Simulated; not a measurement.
# TiO₂: the ¹⁷O central transition at 9.4 and 14.1 T

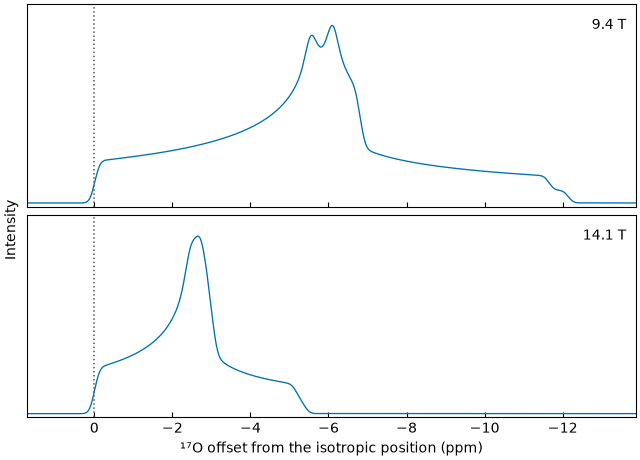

Rutile (TiO₂) in the tetragonal space group P4₂/mnm. The field gradients at the nuclei come from a PBEsol calculation by the program. ¹⁷O has spin 5/2. Drawn is its central transition under fast spinning, to second order in the quadrupolar coupling, with 0.25 ppm of broadening; dotted lines mark the isotropic shift.

```
site                  neighbours  atoms in the computed cell  C_Q (MHz)     η
   O  three Ti at 1.95 to 1.98 Å                           4       1.45  0.91
```

One site gives one such line: its steps and horns come from crystallites in all orientations, not from several sites. The second-order effect pulls the line to the right of its isotropic position, the centre of gravity of O by 5.4 ppm at 9.4 T and by 2.4 ppm at 14.1 T. In ppm it falls with the square of the field, so the width shrinks by the same factor, 2.2.

Measured cost: 2.1 s on 4 threads of Arm Neoverse V1, shared host (SCF and fields at the nuclei, PBEsol, TiO2, 6 atoms, k-mesh 6×6×9, cutoff 420 eV).
